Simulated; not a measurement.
# SbAsF2: a trial structure relaxed, part 2 of 3

Where does this trial cell of SbAsF2 go when cell and atoms are let free?

DFT PBE, scalar-relativistic, plane waves, PAW.

### Step 3. Coarse relaxation

input.yaml, as its differences from that of step 2:

```diff
@@ -23 +23,6 @@
   eigenvalues: true
+relax:
+  adjacent_minimum: "off"
+  f_tol: 0.04
+  max_steps: 70
+  cell: { stress_tol: 0.4 }
```

Run with:

```sh
> dft run input.yaml --threads 1 --pin off --max-ram 2560MiB --backend cpu --events-out ev --progress --plain --runs-dir out
```

Output:

```text
Warning: RAYON_NUM_THREADS=1 ignored (pool sized by the plan → 1); use --threads N
Engine: dft, aarch64-unknown-linux-gnu
Pseudopotentials: kind: paw
Pseudopotential: Sb, paw, valence charge 15, recommended cutoff 420 eV (normal), Sb.paw
Pseudopotential: As, paw, valence charge 15, recommended cutoff 420 eV (normal), As.paw
Pseudopotential: F, paw, valence charge 7, recommended cutoff 420 eV (normal), F.paw
Functional definition: PBE
  parameter kappa = 0.804
  parameter beta = 0.06672455060314922
  exchange = pbe_x(kappa = kappa, mu = beta*pi^2/3)
  correlation = pbe_c(beta = beta)
Crystal: 4 atoms, lattice volume = 98.139 Å³
Basis set: ecut = 420 eV, 1923 PW (Γ), exchange–correlation on 60×60×80 points (8 copies of the dense FFT grid, shifted against one another)
Bands: 27, of which v1, the nominal top of the filled ones, is band 22 counted from 1 (21 counted from 0)
Symmetry: 8 space group operations
Space group: P-4m2 (ITA 115), of the structure as read, at distance tolerance 4.6e-5 Å
k-points: 18 of 64 (time reversal used)
Non-local potential: Sb, projectors of the file, l = 0: 2, l = 1: 2, l = 2: 2, l = 3: 2
Non-local potential: As, projectors of the file, l = 0: 2, l = 1: 2, l = 2: 3, l = 3: 1
Non-local potential: F, projectors of the file, l = 0: 2, l = 1: 2, l = 2: 1
PAW form: soft (Blöchl's): semilocal exchange-correlation on the pseudo side does not see the compensation charge
PAW one-centre angular grid: Sb, 590 points (default); XC on 64 Gauss nodes
PAW one-centre angular grid: As, 590 points (default); XC on 64 Gauss nodes
PAW one-centre angular grid: F, 110 points (default); XC on 64 Gauss nodes
Initial density: superposition of atomic densities (neutral atoms: chi_scale 0, normalization atom), corrected by the library's trained network
Initial wavefunctions: pseudopotential atomic-orbital guess
Functional: x = pbe(κ = 0.804, μ = 0.2195149727645171), c = pbe(β = 0.06672455060314922)
SCF iter   1: F=—  HF=-12952.889171 eV  |F-HF|=—  |Δ(HF+E_count)|=         —  Δρ=3.65e-3  dr2=3.60e-2  ethr=1.77e-3  ⟨swp⟩=6.3  Hψ=2234  notcnv=0
preconditioner: auto → LDOS  [insulator: Δε(μ)=0.203 eV  Ē_g=7.440 eV  σ=0.100 eV  W_gap=0.53  n_scr=20 (ndim 8)  ℏωp=16.8 eV  f_vac=0.077  D(μ)=3.20/eV (n_scr^D=28)  ε∞_Penn≈6.1  β→1.0]
SCF iter   2: F=—  HF=-12952.887955 eV  |F-HF|=—  |Δ(HF+E_count)|=   1.22e-3  Δρ=1.32e-3  dr2=2.38e-3  ethr=8.17e-5  ⟨swp⟩=1.6  Hψ=675  notcnv=0  defer=12
SCF iter   3: F=—  HF=-12952.888267 eV  |F-HF|=—  |Δ(HF+E_count)|=   3.12e-4  Δρ=5.52e-4  dr2=4.62e-4  ethr=5.42e-6  ⟨swp⟩=2.0  Hψ=655  notcnv=0  defer=12
SCF iter   4: F=—  HF=-12952.888281 eV  |F-HF|=—  |Δ(HF+E_count)|=   1.38e-5  Δρ=1.42e-4  dr2=2.38e-5  ethr=1.05e-6  ⟨swp⟩=2.3  Hψ=858  notcnv=0  defer=12
SCF iter   5: F=—  HF=-12952.888199 eV  |F-HF|=—  |Δ(HF+E_count)|=   8.13e-5  Δρ=4.60e-5  dr2=7.68e-6  ethr=5.42e-8  ⟨swp⟩=2.0  Hψ=874  notcnv=0  defer=12
SCF iter   6: F=—  HF=-12952.888198 eV  |F-HF|=—  |Δ(HF+E_count)|=   1.18e-6  Δρ=1.05e-5  dr2=1.46e-7  ethr=1.75e-8  ⟨swp⟩=2.0  Hψ=858  notcnv=0  defer=12
SCF iter   7: F=-12952.888198 eV  HF=-12952.888198 eV  |F-HF|=1.33e-8  |Δ(HF+E_count)|=   1.10e-7  Δρ=2.90e-6  dr2=9.44e-9  ethr=2.27e-10  ⟨swp⟩=8.3  Hψ=1861  notcnv=0
SCF 1 converged in 7 iterations: F = -12952.888198 eV  dr2 = 9.44e-9
relax step   1: F+E_penalty+E_count = -12952.88819826 eV  Δ(F+E_penalty+E_count) = +0.000e0 eV  max|allowed force component| = 4.495e-1 eV/Å  Δτ_max = 0.0000 Å  P = -4.484 GPa  Ω = 98.139 Å³  (7 SCF iters, dr2 threshold 1.00e-7 eV, accepted)
Crystal: 4 atoms, lattice volume = 87.857 Å³
Basis set: ecut = 420 eV, 1723 PW (Γ), exchange–correlation on 60×60×80 points (8 copies of the dense FFT grid, shifted against one another)
Initial density: handed on by an earlier stage of this run
Initial wavefunctions: those handed on with the density
iter 1 solved again at ethr=2.63e-3 eV; its pass at ethr=3.10e-3 eV (dr2=1.16e0 eV) is discarded
SCF iter   1: F=—  HF=-12953.365117 eV  |F-HF|=—  |Δ(HF+E_count)|=         —  Δρ=2.33e-2  dr2=1.16e0  ethr=2.63e-3  ⟨swp⟩=1.0  Hψ=2532  notcnv=0
preconditioner: auto → LDOS  [metal: Δε(μ)=0.045 eV  Ē_g=7.936 eV  σ=0.100 eV  W_gap=0.25  n_scr=20 (ndim 8)  ℏωp=17.7 eV  f_vac=0.046  D(μ)=4.20/eV (n_scr^D=36)  β→1.0]
SCF iter   2: F=—  HF=-12953.189062 eV  |F-HF|=—  |Δ(HF+E_count)|=   1.76e-1  Δρ=1.33e-2  dr2=1.03e-1  ethr=2.63e-3  ⟨swp⟩=2.2  Hψ=724  notcnv=0
SCF iter   3: F=—  HF=-12953.164026 eV  |F-HF|=—  |Δ(HF+E_count)|=   2.50e-2  Δρ=3.67e-3  dr2=2.23e-2  ethr=2.33e-4  ⟨swp⟩=2.0  Hψ=845  notcnv=0  defer=11
SCF iter   4: F=—  HF=-12953.160512 eV  |F-HF|=—  |Δ(HF+E_count)|=   3.51e-3  Δρ=6.15e-4  dr2=2.27e-4  ethr=5.07e-5  ⟨swp⟩=2.6  Hψ=774  notcnv=0  defer=11
SCF iter   5: F=—  HF=-12953.160543 eV  |F-HF|=—  |Δ(HF+E_count)|=   3.07e-5  Δρ=2.05e-4  dr2=4.53e-5  ethr=5.16e-7  ⟨swp⟩=2.0  Hψ=870  notcnv=0  defer=11
SCF iter   6: F=—  HF=-12953.160535 eV  |F-HF|=—  |Δ(HF+E_count)|=   8.09e-6  Δρ=6.12e-5  dr2=4.75e-6  ethr=1.03e-7  ⟨swp⟩=2.0  Hψ=870  notcnv=0  defer=11
SCF iter   7: F=—  HF=-12953.160537 eV  |F-HF|=—  |Δ(HF+E_count)|=   1.66e-6  Δρ=2.77e-5  dr2=1.49e-6  ethr=1.08e-8  ⟨swp⟩=2.0  Hψ=872  notcnv=0  defer=11
SCF iter   8: F=-12953.160537 eV  HF=-12953.160537 eV  |F-HF|=2.95e-8  |Δ(HF+E_count)|=   2.12e-7  Δρ=1.43e-5  dr2=1.98e-7  ethr=9.09e-10  ⟨swp⟩=6.4  Hψ=2089  notcnv=0
SCF 2 converged in 8 iterations: F = -12953.160537 eV  dr2 = 1.98e-7
relax step   2: F+E_penalty+E_count = -12953.16053694 eV  Δ(F+E_penalty+E_count) = -2.723e-1 eV  max|allowed force component| = 5.372e-1 eV/Å  Δτ_max = 0.0898 Å  P = +0.210 GPa  Ω = 87.857 Å³  energy of the carried Pulay correction = +1.740e-2 eV  (8 SCF iters, dr2 threshold 4.00e-7 eV, accepted)
Crystal: 4 atoms, lattice volume = 84.370 Å³
Basis set: ecut = 420 eV, 1625 PW (Γ), exchange–correlation on 60×60×80 points (8 copies of the dense FFT grid, shifted against one another)
iter 1 solved again at ethr=1.93e-3 eV; its pass at ethr=3.10e-3 eV (dr2=8.51e-1 eV) is discarded
SCF iter   1: F=—  HF=-12953.517707 eV  |F-HF|=—  |Δ(HF+E_count)|=         —  Δρ=2.32e-2  dr2=8.51e-1  ethr=1.93e-3  ⟨swp⟩=1.0  Hψ=2837  notcnv=0
preconditioner: auto → LDOS  [metal: Δε(μ)=0.085 eV  Ē_g=8.385 eV  σ=0.100 eV  W_gap=0.39  n_scr=20 (ndim 8)  ℏωp=18.1 eV  f_vac=0.037  D(μ)=3.65/eV (n_scr^D=28)  β→1.0]
SCF iter   2: F=—  HF=-12953.359974 eV  |F-HF|=—  |Δ(HF+E_count)|=   1.58e-1  Δρ=1.39e-2  dr2=8.87e-2  ethr=1.93e-3  ⟨swp⟩=2.2  Hψ=740  notcnv=0
SCF iter   3: F=—  HF=-12953.332654 eV  |F-HF|=—  |Δ(HF+E_count)|=   2.73e-2  Δρ=2.92e-3  dr2=1.29e-2  ethr=2.02e-4  ⟨swp⟩=2.1  Hψ=860  notcnv=0  defer=11
SCF iter   4: F=—  HF=-12953.330971 eV  |F-HF|=—  |Δ(HF+E_count)|=   1.68e-3  Δρ=9.00e-4  dr2=1.23e-3  ethr=2.93e-5  ⟨swp⟩=2.9  Hψ=784  notcnv=0  defer=11
SCF iter   5: F=—  HF=-12953.330786 eV  |F-HF|=—  |Δ(HF+E_count)|=   1.85e-4  Δρ=2.67e-4  dr2=7.57e-5  ethr=2.79e-6  ⟨swp⟩=2.7  Hψ=866  notcnv=0  defer=11
SCF iter   6: F=—  HF=-12953.330729 eV  |F-HF|=—  |Δ(HF+E_count)|=   5.79e-5  Δρ=5.83e-5  dr2=4.18e-6  ethr=1.72e-7  ⟨swp⟩=2.0  Hψ=871  notcnv=0  defer=11
SCF iter   7: F=—  HF=-12953.330729 eV  |F-HF|=—  |Δ(HF+E_count)|=   5.70e-7  Δρ=2.79e-5  dr2=9.39e-7  ethr=9.09e-10  ⟨swp⟩=8.9  Hψ=2529  notcnv=0
SCF iter   8: F=-12953.330729 eV  HF=-12953.330729 eV  |F-HF|=2.05e-8  |Δ(HF+E_count)|=   2.73e-7  Δρ=8.56e-6  dr2=8.15e-8  ethr=9.09e-10  ⟨swp⟩=5.2  Hψ=1915  notcnv=0
SCF 3 converged in 8 iterations: F = -12953.330729 eV  dr2 = 8.15e-8
relax step   3: F+E_penalty+E_count = -12953.33072943 eV  Δ(F+E_penalty+E_count) = -1.702e-1 eV  max|allowed force component| = 5.058e-1 eV/Å  Δτ_max = 0.1430 Å  P = +2.860 GPa  Ω = 84.370 Å³  energy of the carried Pulay correction = +2.374e-2 eV  (8 SCF iters, dr2 threshold 4.00e-7 eV, accepted)
[... from here on, the SCF cycles and remarks between the steps are left out ...]
relax step   4: F+E_penalty+E_count = -12953.54488526 eV  Δ(F+E_penalty+E_count) = -2.142e-1 eV  max|allowed force component| = 3.520e-1 eV/Å  Δτ_max = 0.1948 Å  P = +2.173 GPa  Ω = 85.760 Å³  energy of the carried Pulay correction = +2.118e-2 eV  (8 SCF iters, dr2 threshold 4.00e-7 eV, accepted)
relax step   5: F+E_penalty+E_count = -12953.65947514 eV  Δ(F+E_penalty+E_count) = -1.146e-1 eV  max|allowed force component| = 1.954e-1 eV/Å  Δτ_max = 0.1950 Å  P = +0.657 GPa  Ω = 89.087 Å³  energy of the carried Pulay correction = +1.521e-2 eV  (7 SCF iters, dr2 threshold 4.00e-7 eV, accepted)
relax step   6: F+E_penalty+E_count = -12953.69893535 eV  Δ(F+E_penalty+E_count) = -3.946e-2 eV  max|allowed force component| = 5.457e-2 eV/Å  Δτ_max = 0.1825 Å  P = +0.150 GPa  Ω = 91.936 Å³  energy of the carried Pulay correction = +1.027e-2 eV  (8 SCF iters, dr2 threshold 4.00e-7 eV, accepted)
relax step   7: F+E_penalty+E_count = -12953.70412091 eV  Δ(F+E_penalty+E_count) = -5.186e-3 eV  max|allowed force component| = 3.774e-2 eV/Å  Δτ_max = 0.0668 Å  P = +0.122 GPa  Ω = 93.300 Å³  energy of the carried Pulay correction = +7.954e-3 eV  (7 SCF iters, dr2 threshold 4.00e-7 eV, accepted)
relax step   8: F+E_penalty+E_count = -12953.70251490 eV  Δ(F+E_penalty+E_count) = +1.606e-3 eV  max|allowed force component| = 1.456e-2 eV/Å  Δτ_max = 0.1489 Å  P = -0.236 GPa  Ω = 95.949 Å³  energy of the carried Pulay correction = +3.550e-3 eV  (10 SCF iters, accepted)
relax step   9: F+E_penalty+E_count = -12953.70686851 eV  Δ(F+E_penalty+E_count) = -4.354e-3 eV  max|allowed force component| = 8.801e-4 eV/Å  Δτ_max = 0.0473 Å  P = +0.091 GPa  Ω = 94.457 Å³  energy of the carried Pulay correction = +6.016e-3 eV  (9 SCF iters, accepted)
relax step  10: F+E_penalty+E_count = -12953.71449433 eV  Δ(F+E_penalty+E_count) = -7.626e-3 eV  max|allowed force component| = 1.420e-3 eV/Å  Δτ_max = 0.0000 Å  P = +0.211 GPa  Ω = 94.457 Å³  stress off target by 4.39e-1 GPa  SCF on the basis re-selected at this cell (its energy is not comparable with the rows above)  (7 SCF iters)
relax step  11: F+E_penalty+E_count = -12953.72101041 eV  Δ(F+E_penalty+E_count) = -6.516e-3 eV  max|allowed force component| = 8.740e-3 eV/Å  Δτ_max = 0.0486 Å  P = -0.097 GPa  Ω = 93.769 Å³  energy of the carried Pulay correction = +1.384e-3 eV  (6 SCF iters, dr2 threshold 4.00e-7 eV, accepted)
relax step  12: F+E_penalty+E_count = -12953.74210046 eV  Δ(F+E_penalty+E_count) = -2.109e-2 eV  max|allowed force component| = 2.089e-2 eV/Å  Δτ_max = 0.1318 Å  P = -0.134 GPa  Ω = 90.987 Å³  energy of the carried Pulay correction = +6.622e-3 eV  (11 SCF iters, accepted)
relax step  13: F+E_penalty+E_count = -12953.77577576 eV  Δ(F+E_penalty+E_count) = -3.368e-2 eV  max|allowed force component| = 1.655e-2 eV/Å  Δτ_max = 0.1163 Å  P = +0.029 GPa  Ω = 87.235 Å³  energy of the carried Pulay correction = +1.378e-2 eV  (8 SCF iters, dr2 threshold 4.00e-7 eV, accepted)
relax step  14: F+E_penalty+E_count = -12953.81121872 eV  Δ(F+E_penalty+E_count) = -3.544e-2 eV  max|allowed force component| = 9.514e-3 eV/Å  Δτ_max = 0.1091 Å  P = -0.020 GPa  Ω = 83.565 Å³  energy of the carried Pulay correction = +2.105e-2 eV  (8 SCF iters, dr2 threshold 4.00e-7 eV, accepted)
relax step  15: F+E_penalty+E_count = -12953.86317436 eV  Δ(F+E_penalty+E_count) = -5.196e-2 eV  max|allowed force component| = 3.244e-2 eV/Å  Δτ_max = 0.0489 Å  P = +0.346 GPa  Ω = 79.485 Å³  energy of the carried Pulay correction = +2.940e-2 eV  (8 SCF iters, dr2 threshold 4.00e-7 eV, accepted)
relax step  16: F+E_penalty+E_count = -12953.94056389 eV  Δ(F+E_penalty+E_count) = -7.739e-2 eV  max|allowed force component| = 3.689e-2 eV/Å  Δτ_max = 0.0131 Å  P = +0.641 GPa  Ω = 75.603 Å³  energy of the carried Pulay correction = +3.774e-2 eV  (8 SCF iters, dr2 threshold 4.00e-7 eV, accepted)
relax step  17: F+E_penalty+E_count = -12953.99191223 eV  Δ(F+E_penalty+E_count) = -5.135e-2 eV  max|allowed force component| = 3.491e-2 eV/Å  Δτ_max = 0.0121 Å  P = +1.302 GPa  Ω = 71.740 Å³  energy of the carried Pulay correction = +4.640e-2 eV  (7 SCF iters, dr2 threshold 4.00e-7 eV, accepted)
relax step  18: F+E_penalty+E_count = -12953.96624763 eV  Δ(F+E_penalty+E_count) = +2.566e-2 eV  max|allowed force component| = 1.896e-2 eV/Å  Δτ_max = 0.0295 Å  P = -2.614 GPa  Ω = 74.430 Å³  energy of the carried Pulay correction = +4.084e-2 eV  (7 SCF iters, dr2 threshold 4.00e-7 eV, rejected (line search))
relax step  19: F+E_penalty+E_count = -12953.99697900 eV  Δ(F+E_penalty+E_count) = -5.067e-3 eV  max|allowed force component| = 1.511e-2 eV/Å  Δτ_max = 0.0551 Å  P = -0.022 GPa  Ω = 72.728 Å³  energy of the carried Pulay correction = +4.431e-2 eV  (9 SCF iters, accepted)
relax step  20: F+E_penalty+E_count = -12954.02766834 eV  Δ(F+E_penalty+E_count) = -3.069e-2 eV  max|allowed force component| = 1.528e-2 eV/Å  Δτ_max = 0.0000 Å  P = +0.569 GPa  Ω = 72.728 Å³  stress off target by 1.02e0 GPa  SCF on the basis re-selected at this cell (its energy is not comparable with the rows above)  (7 SCF iters)
relax step  21: F+E_penalty+E_count = -12954.03345396 eV  Δ(F+E_penalty+E_count) = -5.786e-3 eV  max|allowed force component| = 1.431e-3 eV/Å  Δτ_max = 0.0404 Å  P = +0.512 GPa  Ω = 71.698 Å³  energy of the carried Pulay correction = +2.601e-3 eV  (7 SCF iters, dr2 threshold 4.00e-7 eV, accepted)
relax step  22: F+E_penalty+E_count = -12954.03372288 eV  Δ(F+E_penalty+E_count) = -2.689e-4 eV  max|allowed force component| = 5.164e-5 eV/Å  Δτ_max = 0.0049 Å  P = +0.015 GPa  Ω = 72.572 Å³  energy of the carried Pulay correction = +5.089e-4 eV  (6 SCF iters, dr2 threshold 4.00e-7 eV, accepted)
iter 1 solved again at ethr=7.50e-8 eV; its pass at ethr=3.10e-3 eV (dr2=3.30e-5 eV) is discarded
SCF iter   1: F=—  HF=-12954.033583 eV  |F-HF|=—  |Δ(HF+E_count)|=         —  Δρ=1.42e-4  dr2=1.66e-6  ethr=7.50e-8  ⟨swp⟩=3.2  Hψ=3348  notcnv=0
preconditioner: auto → Kerker (q_TF=auto, 2.510 Å⁻¹)  [metal: Δε(μ)=0.052 eV  Ē_g=8.474 eV  σ=0.100 eV  W_gap=0.29  n_scr=18 (ndim 8)  ℏωp=19.5 eV  f_vac=0.000  D(μ)=4.03/eV (n_scr^D=38)]
SCF iter   2: F=—  HF=-12954.033821 eV  |F-HF|=—  |Δ(HF+E_count)|=   2.37e-4  Δρ=7.40e-5  dr2=4.84e-7  ethr=3.77e-9  ⟨swp⟩=2.2  Hψ=710  notcnv=0
SCF iter   3: F=—  HF=-12954.033829 eV  |F-HF|=—  |Δ(HF+E_count)|=   8.61e-6  Δρ=5.33e-6  dr2=2.47e-8  ethr=1.10e-9  ⟨swp⟩=2.0  Hψ=700  notcnv=0
SCF iter   4: F=—  HF=-12954.033829 eV  |F-HF|=—  |Δ(HF+E_count)|=   1.95e-9  Δρ=3.18e-6  dr2=8.91e-9  ethr=5.61e-11  ⟨swp⟩=2.0  Hψ=844  notcnv=0
iter 5 did not close the SCF: its close was put off for the readings that it lacked (scf_convergence_deferred on its scf_iter line)
SCF iter   5: F=-12954.033829 eV  HF=-12954.033829 eV  |F-HF|=5.49e-10  |Δ(HF+E_count)|=   9.53e-9  Δρ=1.63e-6  dr2=1.86e-9  ethr=2.03e-11  ⟨swp⟩=2.0  Hψ=874  notcnv=0
SCF iter   6: F=-12954.033829 eV  HF=-12954.033829 eV  |F-HF|=5.82e-11  |Δ(HF+E_count)|=  3.91e-10  Δρ=4.64e-7  dr2=9.67e-11  ethr=4.24e-12  ⟨swp⟩=2.7  Hψ=1731  notcnv=0
SCF 23 converged in 6 iterations: F = -12954.033829 eV  dr2 = 9.67e-11
relax step  23: F+E_penalty+E_count = -12954.03382913 eV  Δ(F+E_penalty+E_count) = -1.063e-4 eV  max|allowed force component| = 5.605e-5 eV/Å  Δτ_max = 0.0000 Å  P = +0.011 GPa  Ω = 72.572 Å³  stress off target by 5.63e-2 GPa  SCF on the basis re-selected at this cell (its energy is not comparable with the rows above)  (6 SCF iters)
basis re-selected at this cell: Δ(F+E_penalty+E_count) = -1.063e-4 eV, ΔP = -0.004 GPa vs the last step (what re-selecting the basis moved, of the pressure what is left beyond the Pulay correction that the steps carried, after the strain that the cell walked since its last selection, with what the two solves' SCF thresholds leave and, on support functions, any second-order correction that the steps lacked; it is no measure of the basis error at this ecutwfc). This SCF's stress stands 5.63e-2 GPa from its target on what of the cell is left free (relax.cell.stress_tol is 4.00e-1 GPa) and its largest allowed force component is 5.61e-5 eV/Å (relax.f_tol is 4.00e-2 eV/Å): within both
SCF converged after 6 iterations
Free energy (F): -12954.033829 eV
Harris-Foulkes:  -12954.033829 eV  (|F-HF|=5.82e-11)
Internal energy: -12954.013676 eV  (E = F + TS)
E sigma→0 (E₀):  -12954.023753 eV
Entropy (-TS):   -0.020153 eV (-5.038 meV/atom)
Fermi energy:    8.087848 eV
--- Per-component energies (eV) ---
  E_band       = -502.959227
  E_kinetic    = 716.293171
  E_local      = -4270.718465  (includes V_loc(G=0)·N_el)
  E_nonlocal   = -164.915728
  E_hartree    = 1988.995350
  E_xc         = -374.320321
  E_vxc        = -375.804703  (∫ρ·V_xc dr)
  E_paw        = -6806.183672  (= ΣΔE_a)
  E_vpaw       = -385.808308  (= ΣTr[D̂ρ^β])
  E_aug_tail   = 0.004080  (compensation charges beyond the density's cutoff)
  E_ewald      = -4043.168091
  E_smearing   = -0.020153  (= −TS)
  E_closure    = 0.000000  (closes the sum)
  Σ components = -12954.033829   (vs F -12954.033829, Δ=0.00e0)
--- Forces (eV/Å), atoms counted from 1 ---
  atom   1  Sb     0.00000000    -0.00000000     0.00000000
  atom   2  As    -0.00000000    -0.00000000     0.00000000
  atom   3  F      0.00000000     0.00000000     0.00005605
  atom   4  F      0.00000000     0.00000000    -0.00005605
  max |Σ_I F_I| component: 3.20e-20 eV/Å
--- Stress (GPa, compression-positive) ---
        0.044959       0.000000      -0.000000
        0.000000       0.044959      -0.000000
       -0.000000      -0.000000      -0.056298
  P = ⅓ Tr σ = 0.0112 GPa (0.112 kbar)
--- Band table (eV; the first three rows and the last of 18) ---
  k-point 0: bands = ["-27.9956", "-27.9933", "-27.9719", "-27.9719", "-27.9715", "-21.8991", "-21.8633", "-21.7093", "-21.6969", "-21.6969", "-15.6807", "-15.3556", "-2.5310", "-0.6340", "0.7496", "0.7496", "2.8336", "2.8336", "3.3127", "3.7165", "8.5032", "8.5032", "10.8435", "11.9117", "11.9117", "12.5776", "14.9095"]
  k-point 1: bands = ["-27.9955", "-27.9932", "-27.9733", "-27.9733", "-27.9661", "-21.8976", "-21.8623", "-21.7085", "-21.7085", "-21.6693", "-15.6325", "-15.3294", "-2.2058", "-0.0422", "0.9604", "0.9604", "3.0067", "3.0067", "3.0668", "3.3449", "7.8738", "8.2693", "8.2693", "8.7793", "12.2131", "12.2131", "15.7447"]
  k-point 2: bands = ["-27.9954", "-27.9930", "-27.9748", "-27.9748", "-27.9606", "-21.8962", "-21.8612", "-21.7200", "-21.7200", "-21.6291", "-15.5835", "-15.3029", "-1.8166", "0.8074", "1.1794", "1.1794", "2.9736", "3.0041", "3.2187", "3.2187", "6.0070", "6.1195", "7.9536", "7.9536", "12.5969", "12.5969", "16.0957"]
  k-point 17: bands = ["-27.9954", "-27.9928", "-27.9749", "-27.9749", "-27.9605", "-21.8625", "-21.8621", "-21.7208", "-21.7208", "-21.6156", "-15.4875", "-15.4875", "-1.8851", "-1.2457", "1.8349", "2.4423", "2.4423", "2.6775", "3.6069", "4.7504", "6.0502", "7.6916", "8.7839", "8.7839", "9.5443", "9.5443", "17.2276"]
--- Relaxed structure (20 steps of the walk, 19 accepted, 3 SCFs on fresh bases) ---
  F+E_penalty+E_count = -12954.03382913 eV   max|allowed force component| = 5.605e-5 eV/Å   (the final SCF, on the basis selected at the relaxed cell)
  cell:  # Å, volume = 72.5716 Å³
    - [4.6867920874559355, 1.717955025999432e-34, 2.1772395649814675e-32]
    - [-1.5461595233994885e-33, 4.6867920874559355, 0.0]
    - [3.06755461474913e-32, 0.0, 3.3038132434224017]
  atoms:
    - { symbol: Sb, position: [1.0856401100552305e-33, -2.8716970139027084e-85, -1.196977256890703e-18] }
    - { symbol: As, position: [0.5, 0.5, 0.5000000000000001] }
    - { symbol: F, position: [6.983751411125816e-34, 0.5, -3.190989313332847e-5] }
    - { symbol: F, position: [0.5, -2.6727647100921953e-51, 1.0000319098931332] }
```

Run time: 98 s. Hardware: 1 thread of Arm Neoverse V2, shared host; peak memory 0.39 GiB.

The steps of the relaxation:

```
step  E - E(step 1) (eV/cell)  largest force component (eV/Å)  pressure (GPa)  volume (Å³)
   1                   0.0000                          0.4495           -4.48        98.14
   2                  -0.2723                          0.5372            0.21        87.86
   3                  -0.4425                          0.5058            2.86        84.37
   4                  -0.6567                          0.3520            2.17        85.76
   5                  -0.7713                          0.1954            0.66        89.09
   6                  -0.8107                          0.0546            0.15        91.94
   7                  -0.8159                          0.0377            0.12        93.30
   8                  -0.8143                          0.0146           -0.24        95.95
   9                  -0.8187                          0.0009            0.09        94.46
  10                  -0.8263                          0.0014            0.21        94.46
  11                  -0.8328                          0.0087           -0.10        93.77
  12                  -0.8539                          0.0209           -0.13        90.99
  13                  -0.8876                          0.0165            0.03        87.23
  14                  -0.9230                          0.0095           -0.02        83.56
  15                  -0.9750                          0.0324            0.35        79.48
  16                  -1.0524                          0.0369            0.64        75.60
  17                  -1.1037                          0.0349            1.30        71.74
  18                  -1.0781                          0.0190           -2.61        74.43
  19                  -1.1088                          0.0151           -0.02        72.73
  20                  -1.1395                          0.0153            0.57        72.73
  21                  -1.1453                          0.0014            0.51        71.70
  22                  -1.1455                          0.0001            0.02        72.57
  23                  -1.1456                          0.0001            0.01        72.57
```

Step 1 is the start. Steps 10, 20, 23 each repeat the geometry before them on a plane-wave basis chosen anew, so the energy can jump there without any move. Step 18 was tried and not accepted. The walk judges its steps with a correction for the finite basis (Pulay term) that this column leaves out, so accepted steps can climb here and lower ones be refused.

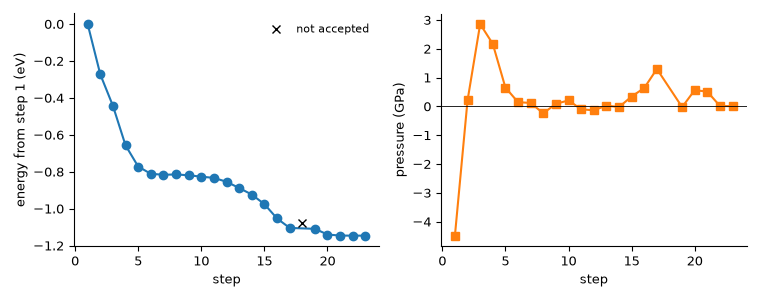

Energy and pressure along the relaxation.

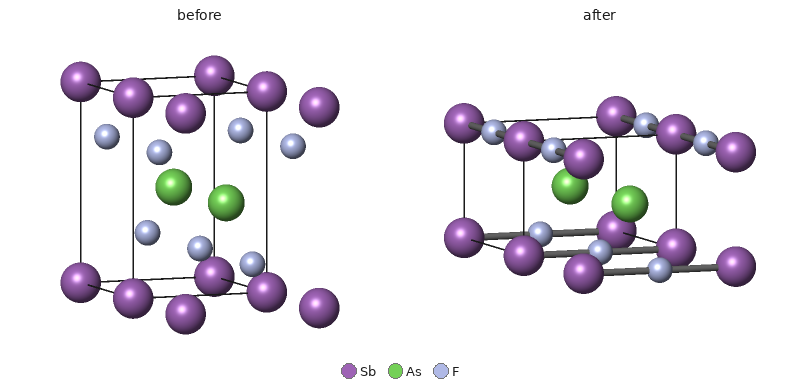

Before and after, at one scale.

|  | before | after | change |
| --- | --- | --- | --- |
| a (Å) | 4.115 | 4.687 | +13.9 % |
| b (Å) | 4.115 | 4.687 | +13.9 % |
| c (Å) | 5.797 | 3.304 | -43.0 % |
| volume (Å³/atom) | 24.53 | 18.14 | -26.1 % |
| shortest distance (Å) | 2.462 | 2.343 | -4.8 % |
| space group (0.01 Å) | P-4m2 | P4/mmm | changed |

[end of part 2 of 3]
